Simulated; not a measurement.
# ThSiO4 (I4_1/amd): the host for defect calculations, part 3 of 3

Aim: the runs on the perfect crystal ThSiO4 (I4_1/amd) that a defect calculation needs first.

Plane-wave PAW DFT, r2SCAN; relaxation of the host's cell and atoms (the session's first sound run).

So far. Step 3 (Dielectric tensors of the host): The principal values of the electronic dielectric tensor are 3.70, 3.70 and 3.93. The principal values of the static dielectric tensor are 12.47, 14.53 and 14.53.

### Step 7. Defect free supercell relaxed from displaced atoms

This step: plane-wave PAW DFT, r2SCAN; relaxation of the defect-free supercell from random displacements, a test of the host's stability.

File pristine.rattled/input.yaml:

```yaml
crystal:
  lattice:
    - [0.0, 7.1510807951, 6.327885236]
    - [7.1510807951, 0.0, 6.327885236]
    - [7.1510807951, 7.1510807951, 0.0]
  atoms:
    - { symbol: Th, position: [0.0, 0.0, 0.5] }
    - { symbol: Th, position: [0.25, 0.25, 0.75] }
    - { symbol: Th, position: [0.5, 0.5, 0.0] }
    - { symbol: Th, position: [0.75, 0.75, 0.25] }
    - { symbol: Th, position: [0.125, 0.625, 0.375] }
    - { symbol: Th, position: [0.375, 0.875, 0.625] }
    - { symbol: Th, position: [0.625, 0.125, 0.875] }
    - { symbol: Th, position: [0.875, 0.375, 0.125] }
    - { symbol: Si, position: [0.0, 0.0, 0.0] }
    - { symbol: Si, position: [0.25, 0.25, 0.25] }
    - { symbol: Si, position: [0.5, 0.5, 0.5] }
    - { symbol: Si, position: [0.75, 0.75, 0.75] }
    - { symbol: Si, position: [0.125, 0.625, 0.875] }
    - { symbol: Si, position: [0.375, 0.875, 0.125] }
    - { symbol: Si, position: [0.625, 0.125, 0.375] }
    - { symbol: Si, position: [0.875, 0.375, 0.625] }
    - { symbol: O, position: [0.244476164, 0.4206931802, 0.255523836] }
    - { symbol: O, position: [0.494476164, 0.6706931802, 0.505523836] }
    - { symbol: O, position: [0.744476164, 0.9206931802, 0.755523836] }
    - { symbol: O, position: [0.994476164, 0.1706931802, 0.005523836] }
    - { symbol: O, position: [0.119476164, 0.7956931802, 0.7043068198] }
    - { symbol: O, position: [0.369476164, 0.0456931802, 0.9543068198] }
    - { symbol: O, position: [0.619476164, 0.2956931802, 0.2043068198] }
    - { symbol: O, position: [0.869476164, 0.5456931802, 0.4543068198] }
    - { symbol: O, position: [0.0456931802, 0.369476164, 0.630523836] }
    - { symbol: O, position: [0.2956931802, 0.619476164, 0.880523836] }
    - { symbol: O, position: [0.5456931802, 0.869476164, 0.130523836] }
    - { symbol: O, position: [0.7956931802, 0.119476164, 0.380523836] }
    - { symbol: O, position: [0.1706931802, 0.994476164, 0.8293068198] }
    - { symbol: O, position: [0.4206931802, 0.244476164, 0.0793068198] }
    - { symbol: O, position: [0.6706931802, 0.494476164, 0.3293068198] }
    - { symbol: O, position: [0.9206931802, 0.744476164, 0.5793068198] }
    - { symbol: O, position: [0.0793068198, 0.255523836, 0.244476164] }
    - { symbol: O, position: [0.3293068198, 0.505523836, 0.494476164] }
    - { symbol: O, position: [0.5793068198, 0.755523836, 0.744476164] }
    - { symbol: O, position: [0.8293068198, 0.005523836, 0.994476164] }
    - { symbol: O, position: [0.2043068198, 0.880523836, 0.2956931802] }
    - { symbol: O, position: [0.4543068198, 0.130523836, 0.5456931802] }
    - { symbol: O, position: [0.7043068198, 0.380523836, 0.7956931802] }
    - { symbol: O, position: [0.9543068198, 0.630523836, 0.0456931802] }
    - { symbol: O, position: [0.130523836, 0.4543068198, 0.869476164] }
    - { symbol: O, position: [0.380523836, 0.7043068198, 0.119476164] }
    - { symbol: O, position: [0.630523836, 0.9543068198, 0.369476164] }
    - { symbol: O, position: [0.880523836, 0.2043068198, 0.619476164] }
    - { symbol: O, position: [0.005523836, 0.8293068198, 0.1706931802] }
    - { symbol: O, position: [0.255523836, 0.0793068198, 0.4206931802] }
    - { symbol: O, position: [0.505523836, 0.3293068198, 0.6706931802] }
    - { symbol: O, position: [0.755523836, 0.5793068198, 0.9206931802] }
basis:
  ecutwfc: 500
  xc_grid: 2
hamiltonian:
  xc: r2scan
kpoints:
  mp_grid: { grid: [1, 1, 1] }
scf:
  occupations: { method: fermi_dirac, width: 0.01 }
  max_iter: 80
output:
  forces: true
relax:
  f_tol: 0.01
  max_steps: 120
  random_displacement: { amplitude: 0.08, seed: 8174 }
checkpoint:
  write: "../pristine.rattled.run"
  compress: false
  write_wavefunctions: false
  write_every: 100000
```

The run is started by

```bash
> dft run input.yaml --threads 4 --pin off --max-ram 7536MiB --backend cpu --events-out ev --progress --plain --runs-dir out
```

Numbers of over 12 decimals in the logs are rounded to 6 here.

Output:

```text
[...]
Crystal: 48 atoms, lattice volume = 647.190 Å³
Basis set: ecut = 500 eV, 16423 PW (Γ), exchange–correlation on 144×144×150 points (8 copies of the dense FFT grid, shifted against one another)
Bands: 208, of which v1, the nominal top of the filled ones, is band 160 counted from 1 (159 counted from 0)
Symmetry: 1 space group operations
k-points: 1
[...]
SCF iter   1: F=—  HF=-129349.634375 eV  |F-HF|=—  |Δ(HF+E_count)|=         —  Δρ=1.09e-2  dr2=9.97e-1  dr2_τ=3.40e0  ethr=1.77e-3  ⟨swp⟩=7.0  Hψ=867  notcnv=0  defer=20
[...]
SCF iter   8: F=-129350.919975 eV  HF=-129350.919975 eV  |F-HF|=1.75e-7  |Δ(HF+E_count)|=   6.86e-8  Δρ=8.33e-6  dr2=3.72e-7  dr2_τ=4.69e-8  ethr=7.81e-10  ⟨swp⟩=4.0  Hψ=582  notcnv=0
SCF 1 converged in 8 iterations: F = -129350.919975 eV  dr2 = 3.72e-7
[...]
relax step   1: F+E_penalty+E_count = -129350.91997522 eV  Δ(F+E_penalty+E_count) = +0.000e0 eV  max|allowed force component| = 5.274e0 eV/Å  Δτ_max = 0.0000 Å  (8 SCF iters, dr2 threshold 2.50e-6 eV, accepted)
[...]
relax step   2: F+E_penalty+E_count = -129352.31323826 eV  Δ(F+E_penalty+E_count) = -1.393e0 eV  max|allowed force component| = 3.669e0 eV/Å  Δτ_max = 0.1950 Å  (7 SCF iters, dr2 threshold 1.00e-4 eV, accepted)
relax step   3: F+E_penalty+E_count = -129354.54112374 eV  Δ(F+E_penalty+E_count) = -2.228e0 eV  max|allowed force component| = 6.544e-2 eV/Å  Δτ_max = 0.1216 Å  (6 SCF iters, dr2 threshold 1.00e-4 eV, accepted)
relax step   4: F+E_penalty+E_count = -129354.54270308 eV  Δ(F+E_penalty+E_count) = -1.579e-3 eV  max|allowed force component| = 3.233e-3 eV/Å  Δτ_max = 0.0076 Å  (6 SCF iters, dr2 threshold 2.68e-7 eV, accepted)
[...]
SCF iter   2: F=-129354.542703 eV  HF=-129354.542703 eV  |F-HF|=5.82e-9  |Δ(HF+E_count)|=   7.68e-9  Δρ=1.48e-6  dr2=1.17e-8  dr2_τ=7.19e-10  ethr=1.03e-11  ⟨swp⟩=3.0  Hψ=446  notcnv=0
SCF 5 converged in 2 iterations: F = -129354.542703 eV  dr2 = 1.17e-8
relax step   5: F+E_penalty+E_count = -129354.54270309 eV  Δ(F+E_penalty+E_count) = -5.224e-9 eV  max|allowed force component| = 3.200e-3 eV/Å  Δτ_max = 0.0000 Å  (2 SCF iters, accepted)
[...]
SCF iter   2: F=-129354.542703 eV  HF=-129354.542703 eV  |F-HF|=2.87e-9  |Δ(HF+E_count)|=   4.02e-9  Δρ=8.82e-7  dr2=5.19e-9  dr2_τ=2.13e-10  ethr=3.67e-12  ⟨swp⟩=2.0  Hψ=372  notcnv=0
SCF 6 converged in 2 iterations: F = -129354.542703 eV  dr2 = 5.19e-9
SCF converged after 2 iterations
Free energy (F): -129354.542703 eV
[...]
Internal energy: -129354.542703 eV  (E = F + TS)
E sigma→0 (E₀):  -129354.542703 eV
Fermi energy:    10.031308 eV
[...]
--- Forces (eV/Å), atoms counted from 1 ---
  atom   1  Th    -0.00001281    -0.00072357     0.00098075
  atom   2  Th    -0.00198551    -0.00319415    -0.00097196
  atom   3  Th     0.00112458    -0.00153626    -0.00054389
  atom   4  Th    -0.00028437    -0.00171691     0.00060616
  atom   5  Th    -0.00052280    -0.00257326    -0.00033501
  atom   6  Th     0.00033176    -0.00065666    -0.00087163
  atom   7  Th    -0.00013580     0.00178078    -0.00129329
  atom   8  Th     0.00068597     0.00037713     0.00126120
  atom   9  Si     0.00007239    -0.00020183    -0.00039867
  atom  10  Si     0.00077198     0.00200071     0.00031913
  atom  11  Si     0.00034414     0.00116489     0.00081170
  atom  12  Si     0.00089159    -0.00047089     0.00044878
  atom  13  Si    -0.00063321     0.00050438     0.00053313
  atom  14  Si    -0.00038137     0.00091357    -0.00018849
  atom  15  Si    -0.00167384     0.00128335    -0.00082158
  atom  16  Si    -0.00063761    -0.00098076    -0.00024073
  atom  17  O     -0.00067744     0.00046180    -0.00013080
  atom  18  O     -0.00060156    -0.00040015     0.00037626
  atom  19  O     -0.00050362    -0.00095553     0.00041681
  atom  20  O     -0.00027822    -0.00006052     0.00030818
  atom  21  O     -0.00113014     0.00301328    -0.00027529
  atom  22  O      0.00025787     0.00054486    -0.00116299
  atom  23  O      0.00029431     0.00020398     0.00060669
  atom  24  O      0.00037731     0.00110229     0.00126799
  atom  25  O      0.00036616     0.00060771    -0.00044366
  atom  26  O     -0.00055396     0.00049343    -0.00029126
  atom  27  O      0.00049921     0.00085910     0.00087155
  atom  28  O      0.00061734     0.00064269     0.00020455
  atom  29  O      0.00110595     0.00097202    -0.00138245
  atom  30  O      0.00055246    -0.00030951    -0.00063142
  atom  31  O     -0.00082296    -0.00108525     0.00080499
  atom  32  O      0.00156593    -0.00027010    -0.00089047
  atom  33  O     -0.00021533    -0.00027731    -0.00042296
  atom  34  O      0.00000741    -0.00167648    -0.00203931
  atom  35  O      0.00042236     0.00069412     0.00028341
  atom  36  O     -0.00018028     0.00048211    -0.00002591
  atom  37  O      0.00042822     0.00011784     0.00039569
  atom  38  O      0.00098880     0.00038455     0.00049766
  atom  39  O     -0.00271280    -0.00051781    -0.00049437
  atom  40  O     -0.00080748     0.00030369     0.00116813
  atom  41  O      0.00168063     0.00036316    -0.00039819
  atom  42  O     -0.00031446     0.00018109     0.00092341
  atom  43  O     -0.00002032     0.00016499    -0.00048775
  atom  44  O     -0.00016775    -0.00101905     0.00028916
  atom  45  O      0.00037499    -0.00193795     0.00128461
  atom  46  O      0.00017398    -0.00054439     0.00062880
  atom  47  O      0.00014186     0.00062773    -0.00023822
  atom  48  O      0.00125559     0.00077276     0.00011059
  max |Σ_I F_I| component: 4.19e-4 eV/Å
--- Relaxed structure (5 steps of the walk, 5 accepted, 0 SCFs on fresh bases) ---
  F+E_penalty+E_count = -129354.54270309 eV   max|allowed force component| = 3.200e-3 eV/Å
  atoms:
    - { symbol: Th, position: [-0.000196, -0.000463, 0.498121] }
    - { symbol: Th, position: [0.249864, 0.249503, 0.748246] }
    - { symbol: Th, position: [0.499809, 0.499542, -0.001894] }
    - { symbol: Th, position: [0.749856, 0.749482, 0.248243] }
    - { symbol: Th, position: [0.124911, 0.624445, 0.373197] }
    - { symbol: Th, position: [0.374779, 0.874584, 0.623140] }
    - { symbol: Th, position: [0.624902, 0.124462, 0.873184] }
    - { symbol: Th, position: [0.874768, 0.374557, 0.123149] }
    - { symbol: Si, position: [-0.000132, -0.000521, -0.001784] }
    - { symbol: Si, position: [0.249808, 0.249539, 0.248101] }
    - { symbol: Si, position: [0.499862, 0.499497, 0.498223] }
    - { symbol: Si, position: [0.749833, 0.749514, 0.748104] }
    - { symbol: Si, position: [0.124744, 0.624599, 0.873149] }
    - { symbol: Si, position: [0.374872, 0.874480, 0.123175] }
    - { symbol: Si, position: [0.624763, 0.124584, 0.373148] }
    - { symbol: Si, position: [0.874884, 0.374471, 0.623210] }
    - { symbol: O, position: [0.244291, 0.420176, 0.253629] }
    - { symbol: O, position: [0.494330, 0.670143, 0.503744] }
    - { symbol: O, position: [0.744313, 0.920138, 0.753659] }
    - { symbol: O, position: [0.994349, 0.170117, 0.003750] }
    - { symbol: O, position: [0.119212, 0.795257, 0.702514] }
    - { symbol: O, position: [0.369379, 0.045126, 0.952526] }
    - { symbol: O, position: [0.619254, 0.295221, 0.202503] }
    - { symbol: O, position: [0.869345, 0.545099, 0.452567] }
    - { symbol: O, position: [0.045533, 0.368977, 0.628698] }
    - { symbol: O, position: [0.295383, 0.619100, 0.878661] }
    - { symbol: O, position: [0.545514, 0.868950, 0.128699] }
    - { symbol: O, position: [0.795413, 0.119058, 0.378657] }
    - { symbol: O, position: [0.170491, 0.994021, 0.827540] }
    - { symbol: O, position: [0.420463, 0.244031, 0.077460] }
    - { symbol: O, position: [0.670512, 0.493964, 0.327601] }
    - { symbol: O, position: [0.920486, 0.744018, 0.577459] }
    - { symbol: O, position: [0.079160, 0.255054, 0.242599] }
    - { symbol: O, position: [0.329241, 0.505017, 0.492687] }
    - { symbol: O, position: [0.579184, 0.755043, 0.742584] }
    - { symbol: O, position: [0.829213, 0.005009, 0.992711] }
    - { symbol: O, position: [0.204219, 0.879997, 0.293808] }
    - { symbol: O, position: [0.454126, 0.130078, 0.543795] }
    - { symbol: O, position: [0.704240, 0.380000, 0.793850] }
    - { symbol: O, position: [0.954098, 0.630069, 0.043804] }
    - { symbol: O, position: [0.130304, 0.453947, 0.867611] }
    - { symbol: O, position: [0.380375, 0.703842, 0.117657] }
    - { symbol: O, position: [0.630298, 0.953934, 0.367630] }
    - { symbol: O, position: [0.880397, 0.203815, 0.617713] }
    - { symbol: O, position: [0.005392, 0.828810, 0.168849] }
    - { symbol: O, position: [0.255328, 0.078888, 0.418741] }
    - { symbol: O, position: [0.505369, 0.328853, 0.668867] }
    - { symbol: O, position: [0.755347, 0.578854, 0.918730] }
```

Run time: 33 s. Hardware: 4 threads of Arm Neoverse V1, shared host; peak memory 1 GiB; 2.1 min of CPU time.

The steps of the relaxation:

```tsv
step	energy less that of the first step (eV)	largest force component (eV/Å)
1	0.0000	5.2740
2	-1.3933	3.6694
3	-3.6211	0.0654
4	-3.6227	0.0032
5	-3.6227	0.0032
```

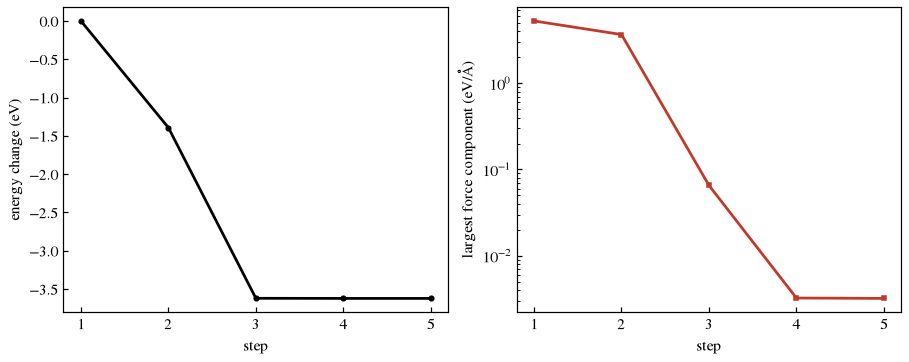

Energy and largest force along the relaxation.

The relaxation ends 75 meV an atom lower than the displaced start, with a largest force component of 0.0032 eV/Å.

### Step 8. Summary of results

```json
{
  "primitive cell vectors, lengths": "5.965, 5.965, 5.965 Å",
  "electronic dielectric constant": "principal values (3.70, 3.70, 3.93)",
  "static dielectric constant": "principal values (12.47, 14.53, 14.53)",
  "gap on the k-mesh of the response run (PBEsol)": "4.90 eV",
  "supercell relaxed in its symmetry less the displaced and relaxed one": "0.000 eV",
  "energy an atom at the zone centre alone less that on the dense mesh": "0.000 eV"
}
```

Step 7: The energy fell by 3.623 eV from the randomly displaced start; the atoms end within 0.005 Å of the sites as typed, once the mean shift is taken out. The displaced cell ends within 0.01 eV of the symmetric one relaxed in its symmetry, so no lower structure shows in this supercell. The k-mesh can miss the band edges, so this gap is an upper bound at this level. All at zero temperature.

[Logs are printed without paths, hosts, clocks, repeated set-up lines and the standing remarks that a program may print on its own settings, such as how far it seeks lower states.]

[Hosts, paths, dates, database ids (printed as entryN), source tags and the programs' standing remarks are cut or masked in the printed files.]

[Runs of the host that timed out are not shown.]

[For some hosts the program warned that the k-mesh of the response run may be too coarse for force constants and the static dielectric constant; such warnings are not always shown.]
